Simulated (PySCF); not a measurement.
# Single-point calculation of W

The run: single-point calculation of W (1 atom in the cell). Method and program: Kohn-Sham DFT of a periodic cell in Gaussian orbitals, PBE, DZVP-MOLOPT-SR/GTH-PBE, no spin polarisation (PySCF 2.14.0).

The structure derives from an entry of the Crystallography Open Database. It belongs to a series of runs on one base structure; here: volume scaled by 1.0.

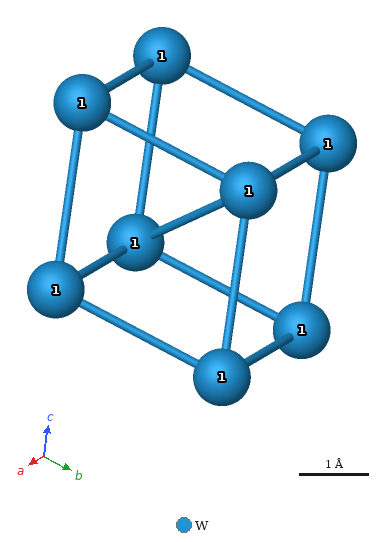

Figure 1. The structure (ball-and-stick view of the cell of the calculation, seen slightly off an axis; atoms are numbered from 1 in the order of the input). An atom can appear more than once, as a periodic image. Near neighbours in the periodic cell (some may lie outside the picture): W has 8 W at 2.74 Å.

### The input
```python
import json
import numpy as np
from pyscf.pbc import gto, scf, dft, df
from pyscf.pbc.tools import pyscf_ase
from ase.io import read

atoms = read('POSCAR')
cell = pyscf_ase.cell_from_ase(atoms)
cell.basis = 'DZVP-MOLOPT-SR-GTH-q14'
cell.pseudo = 'GTH-PBE-q14'
cell.ke_cutoff = 93  # hartree
cell.exp_to_discard = 0.02
cell.precision = 1e-08
cell.max_memory = 5880  # MB
cell.verbose = 4
cell.build()

res = {}
kpts = cell.make_kpts([5, 5, 5])
mf = dft.KRKS(cell, kpts, xc='pbe')
mf = mf.multigrid_numint()
mf = mf.smearing(sigma=0.00183747, method='fermi')  # hartree
mf.conv_tol = 1e-07
mf.max_cycle = 60

atoms.calc = pyscf_ase.PySCF(method=mf)
print('ASE energy = %.8f eV' % atoms.get_potential_energy())
mf = atoms.calc.method_scan
res.update(converged=bool(mf.converged), e_tot=mf.e_tot, nelec=cell.nelectron, nao=cell.nao, mesh=list(map(int, cell.mesh)), a=cell.lattice_vectors().tolist(), coords=cell.atom_coords().tolist(),
           mo_energy=[np.real(x).tolist() for x in mf.mo_energy], mo_occ=[np.real(x).tolist() for x in mf.mo_occ])
res.update(e_free=mf.e_free, e_zero=mf.e_zero)
res.update(kpts=cell.get_scaled_kpts(kpts).tolist())
res['parts'] = {k: float(np.real(v)) for k, v in mf.scf_summary.items() if np.isscalar(v)}
json.dump(res, open('results.json', 'w'))
if not mf.converged:
    raise SystemExit('SCF not converged')

print('levels (eV)')
for i, kp in enumerate(res['kpts'][:40]):
    print('k %7.4f %7.4f %7.4f  ' % tuple(kp), ' '.join('%.3f' % (x * 27.211386) for x in res['mo_energy'][i][:12]))

# Mulliken populations
dm, s = np.asarray(mf.make_rdm1()), np.asarray(mf.get_ovlp())
sites = cell.aoslice_by_atom()[:, 2:]
tot = np.einsum('kij,kji->i', dm, s).real / len(kpts)
res['mulliken'] = [cell.atom_charge(i) - tot[a0:a1].sum() for i, (a0, a1) in enumerate(sites)]
print('Mulliken charges', np.round(res['mulliken'], 5))
res['done'] = True
json.dump(res, open('results.json', 'w'))
```

### File POSCAR
```
W
1.0
   -1.5823450000      1.5823450000      1.5823450000
    1.5823450000     -1.5823450000      1.5823450000
    1.5823450000      1.5823450000     -1.5823450000
W
1
Direct
    0.0000000000      0.0000000000      0.0000000000
```

Launched with:
```bash
OMP_NUM_THREADS=4 python -u run.py > log
```

### The program's output
```
Discarded 0 diffused primitive functions, 0 contracted functions

PySCF version 2.14.0

[INPUT] verbose = 4
[INPUT] num. atoms = 1
[INPUT] num. electrons = 14
[INPUT] charge = 0
[INPUT] spin (= nelec alpha-beta = 2S) = 0
[INPUT] symmetry False subgroup None
[INPUT] Mole.unit = angstrom
[INPUT] Symbol           X                Y                Z      unit          X                Y                Z       unit  Magmom
[INPUT]  1 W      0.000000000000   0.000000000000   0.000000000000 AA    0.000000000000   0.000000000000   0.000000000000 Bohr   0.0

nuclear repulsion = -59.6356489439345
number of shells = 4
number of NR pGTOs = 96
number of NR cGTOs = 26
basis = DZVP-MOLOPT-SR-GTH-q14
ecp = {}
lattice vectors  a1 [-2.990198685, 2.990198685, 2.990198685]
                 a2 [2.990198685, -2.990198685, 2.990198685]
                 a3 [2.990198685, 2.990198685, -2.990198685]
dimension = 3
low_dim_ft_type = None
Cell volume = 106.945
exp_to_discard = 0.02
rcut = 29.259041624848397 (nimgs = [7 7 7])
precision = 1e-08
pseudo = GTH-PBE-q14
ke_cutoff = 93
    = [25 25 25] mesh (15625 PWs)
Create scanner for <class 'pyscf.pbc.scf.smearing.SmearingKRKS'>
Set new lattice vectors
[[-1.582345  1.582345  1.582345]
 [ 1.582345 -1.582345  1.582345]
 [ 1.582345  1.582345 -1.582345]]
New geometry
   1 W      0.000000000000   0.000000000000   0.000000000000 AA    0.000000000000   0.000000000000   0.000000000000 Bohr
Discarded 0 diffused primitive functions, 0 contracted functions

******** <class 'pyscf.scf.hf.SmearingKRKS_Scanner'> ********
method = SmearingKRKS_Scanner
initial guess = minao
damping factor = 0
level_shift factor = 0
DIIS = <class 'pyscf.scf.diis.CDIIS'>
diis_start_cycle = 1
diis_space = 8
diis_damp = 0
SCF conv_tol = 1e-07
SCF conv_tol_grad = None
SCF max_cycles = 60
direct_scf = True
direct_scf_tol = 1e-13

******** PBC SCF flags ********
N kpts = 125
Exchange divergence treatment (exxdiv) = ewald
    madelung (= occupied orbital energy shift) = 0.12170540600803
    Total energy shift due to Ewald probe charge = -1/2 * Nelec*madelung = -0.851937842056
Smearing method = fermi
DF object = <pyscf.pbc.df.fft.FFTDF object>
XC functionals = pbe
small_rho_cutoff = 0
Uniform grid, mesh = [25 25 25]
Set gradient conv threshold to 0.000316228
nelec by numeric integration = 14.000000001293671
init E= -67.8552802748547
    sigma = 0.00183747  Optimized mu = 0.867754287941  entropy = 0.0580926422579
nelec by numeric integration = 14.000000000000036
    Total E(T) = -68.1956700636618  Free energy = -68.1957768071491  E0 = -68.1957234354055
cycle= 1 E= -68.1956700636618  delta_E= -0.34  |g|= 4.07  |ddm|= 45.4
    sigma = 0.00183747  Optimized mu = 0.804286403614  entropy = 0.251155420167
nelec by numeric integration = 14.000000000000023
    Total E(T) = -68.2270031935788  Free energy = -68.2274646841287  E0 = -68.2272339388538
cycle= 2 E= -68.2270031935788  delta_E= -0.0313  |g|= 2.47  |ddm|= 33.8
    sigma = 0.00183747  Optimized mu = 0.818303953928  entropy = 0.0550886350438
nelec by numeric integration = 14.00000000000003
    Total E(T) = -68.2508409707396  Free energy = -68.2509421944539  E0 = -68.2508915825968
cycle= 3 E= -68.2508409707396  delta_E= -0.0238  |g|= 0.0373  |ddm|= 12.5
    sigma = 0.00183747  Optimized mu = 0.817703942013  entropy = 0.0550883166839
nelec by numeric integration = 14.000000000000037
    Total E(T) = -68.250845264374  Free energy = -68.2509464875032  E0 = -68.2508958759386
cycle= 4 E= -68.250845264374  delta_E= -4.29e-06  |g|= 0.00105  |ddm|= 0.158
    sigma = 0.00183747  Optimized mu = 0.817700418611  entropy = 0.0550882936044
nelec by numeric integration = 14.000000000000034
    Total E(T) = -68.2508452690279  Free energy = -68.2509464921147  E0 = -68.2508958805713
cycle= 5 E= -68.2508452690279  delta_E= -4.65e-09  |g|= 6.16e-06  |ddm|= 0.00626
    sigma = 0.00183747  Optimized mu = 0.817700569854  entropy = 0.0550882936494
```

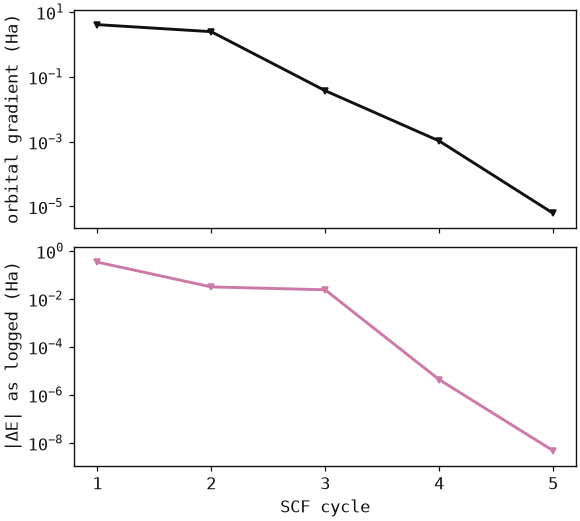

Figure 2. Convergence of the self-consistent field: orbital gradient and size of the energy change against the SCF cycle. The residual falls at every step.

```
nelec by numeric integration = 14.00000000000003
    Total E(T) = -68.250845269028  Free energy = -68.2509464921149  E0 = -68.2508958805714
Extra cycle  E= -68.250845269028  delta_E= -5.68e-14  |g|= 3.72e-06  |ddm|= 5.53e-05
converged SCF energy = -68.250845269028
ASE energy = -1857.20009681 eV
levels (eV)
k  0.0000  0.0000  0.0000   -51.415 -15.476 -15.476 -15.476 13.031 21.440 21.440 21.440 25.004 25.004 38.541 38.541
k  0.0000 -0.0000  0.2000   -51.368 -15.941 -15.624 -15.478 14.748 20.478 20.954 23.229 24.234 25.058 39.402 40.687
k  0.0000 -0.0000  0.4000   -51.291 -16.643 -15.855 -15.482 16.404 19.268 22.131 24.917 25.646 27.573 35.154 36.264
k -0.0000  0.0000  0.6000   -51.291 -16.643 -15.855 -15.482 16.404 19.268 22.131 24.917 25.646 27.573 35.154 36.264
k  0.0000 -0.0000  0.8000   -51.368 -15.941 -15.624 -15.478 14.748 20.478 20.954 23.229 24.234 25.058 39.402 40.687
k  0.0000  0.2000 -0.0000   -51.368 -15.941 -15.624 -15.478 14.748 20.478 20.954 23.229 24.234 25.058 39.402 40.687
k  0.0000  0.2000  0.2000   -51.306 -16.410 -15.830 -15.579 17.012 19.647 20.153 24.059 25.762 27.001 36.691 39.236
k  0.0000  0.2000  0.4000   -51.268 -16.604 -16.076 -15.607 17.565 19.345 21.249 24.702 26.153 31.034 32.049 36.303
k  0.0000  0.2000  0.6000   -51.306 -16.410 -15.830 -15.579 17.012 19.647 20.153 24.059 25.762 27.001 36.691 39.236
k  0.0000  0.2000  0.8000   -51.368 -15.941 -15.624 -15.478 14.748 20.478 20.954 23.229 24.234 25.058 39.402 40.687
k  0.0000  0.4000 -0.0000   -51.291 -16.643 -15.855 -15.482 16.404 19.268 22.131 24.917 25.646 27.573 35.154 36.264
k  0.0000  0.4000  0.2000   -51.268 -16.604 -16.076 -15.607 17.565 19.345 21.249 24.702 26.153 31.034 32.049 36.303
k  0.0000  0.4000  0.4000   -51.268 -16.604 -16.076 -15.607 17.565 19.345 21.249 24.702 26.153 31.034 32.049 36.303
k  0.0000  0.4000  0.6000   -51.291 -16.643 -15.855 -15.482 16.404 19.268 22.131 24.917 25.646 27.573 35.154 36.264
k  0.0000  0.4000  0.8000   -51.306 -16.410 -15.830 -15.579 17.012 19.647 20.153 24.059 25.762 27.001 36.691 39.236
k -0.0000  0.6000  0.0000   -51.291 -16.643 -15.855 -15.482 16.404 19.268 22.131 24.917 25.646 27.573 35.154 36.264
k  0.0000  0.6000  0.2000   -51.306 -16.410 -15.830 -15.579 17.012 19.647 20.153 24.059 25.762 27.001 36.691 39.236
k  0.0000  0.6000  0.4000   -51.291 -16.643 -15.855 -15.482 16.404 19.268 22.131 24.917 25.646 27.573 35.154 36.264
k -0.0000  0.6000  0.6000   -51.268 -16.604 -16.076 -15.607 17.565 19.345 21.249 24.702 26.153 31.034 32.049 36.303
k  0.0000  0.6000  0.8000   -51.268 -16.604 -16.076 -15.607 17.565 19.345 21.249 24.702 26.153 31.034 32.049 36.303
k  0.0000  0.8000 -0.0000   -51.368 -15.941 -15.624 -15.478 14.748 20.478 20.954 23.229 24.234 25.058 39.402 40.687
k  0.0000  0.8000  0.2000   -51.368 -15.941 -15.624 -15.478 14.748 20.478 20.954 23.229 24.234 25.058 39.402 40.687
k  0.0000  0.8000  0.4000   -51.306 -16.410 -15.830 -15.579 17.012 19.647 20.153 24.059 25.762 27.001 36.691 39.236
k  0.0000  0.8000  0.6000   -51.268 -16.604 -16.076 -15.607 17.565 19.345 21.249 24.702 26.153 31.034 32.049 36.303
k  0.0000  0.8000  0.8000   -51.306 -16.410 -15.830 -15.579 17.012 19.647 20.153 24.059 25.762 27.001 36.691 39.236
k  0.2000  0.0000 -0.0000   -51.368 -15.941 -15.624 -15.478 14.748 20.478 20.954 23.229 24.234 25.058 39.402 40.687
k  0.2000 -0.0000  0.2000   -51.306 -16.410 -15.830 -15.579 17.012 19.647 20.153 24.059 25.762 27.001 36.691 39.236
k  0.2000  0.0000  0.4000   -51.268 -16.604 -16.076 -15.607 17.565 19.345 21.249 24.702 26.153 31.034 32.049 36.303
k  0.2000  0.0000  0.6000   -51.306 -16.410 -15.830 -15.579 17.012 19.647 20.153 24.059 25.762 27.001 36.691 39.236
k  0.2000  0.0000  0.8000   -51.368 -15.941 -15.624 -15.478 14.748 20.478 20.954 23.229 24.234 25.058 39.402 40.687
k  0.2000  0.2000 -0.0000   -51.306 -16.410 -15.830 -15.579 17.012 19.647 20.153 24.059 25.762 27.001 36.691 39.236
k  0.2000  0.2000  0.2000   -51.275 -16.443 -15.912 -15.912 19.275 19.275 19.584 25.790 25.790 31.291 32.694 36.496
k  0.2000  0.2000  0.4000   -51.275 -16.443 -15.912 -15.912 19.275 19.275 19.584 25.790 25.790 31.291 32.694 36.496
k  0.2000  0.2000  0.6000   -51.306 -16.410 -15.830 -15.579 17.012 19.647 20.153 24.059 25.762 27.001 36.691 39.236
k  0.2000  0.2000  0.8000   -51.325 -16.005 -15.779 -15.779 16.292 21.035 21.631 21.631 23.115 26.178 41.132 42.045
k  0.2000  0.4000  0.0000   -51.268 -16.604 -16.076 -15.607 17.565 19.345 21.249 24.702 26.153 31.034 32.049 36.303
k  0.2000  0.4000  0.2000   -51.275 -16.443 -15.912 -15.912 19.275 19.275 19.584 25.790 25.790 31.291 32.694 36.496
k  0.2000  0.4000  0.4000   -51.268 -16.604 -16.076 -15.607 17.565 19.345 21.249 24.702 26.153 31.034 32.049 36.303
k  0.2000  0.4000  0.6000   -51.255 -16.531 -16.024 -15.809 17.753 19.538 21.093 22.940 27.122 27.431 35.518 39.533
k  0.2000  0.4000  0.8000   -51.255 -16.531 -16.024 -15.809 17.753 19.538 21.093 22.940 27.122 27.431 35.518 39.533
Mulliken charges [-0.]
```

### Summary

```json
{"quantity": "outcome", "value": "converged"}
{"quantity": "space group (tolerance 0.01 Å)", "value": "Im-3m (229)"}
{"quantity": "electrons treated", "value": "14"}
{"quantity": "free energy", "value": "−1857.2029 eV"}
{"quantity": "total energy", "value": "−1857.2001 eV"}
{"quantity": "Fermi energy", "value": "22.251 eV"}
{"quantity": "gap on the k-point mesh", "value": "none (metallic)"}
{"quantity": "hardware", "value": "4 threads of AMD EPYC (Zen 3), 189 GiB of memory available, shared host"}
{"quantity": "wall time", "value": "74 s (CPU time 4.5 min)"}
{"quantity": "peak memory", "value": "0.93 GiB"}
```

Points of doubt noted for this run: coarse mesh. Spin–orbit coupling is left out, which matters for W. The k-point mesh is coarse for a cell of this size, so the results may not be converged.
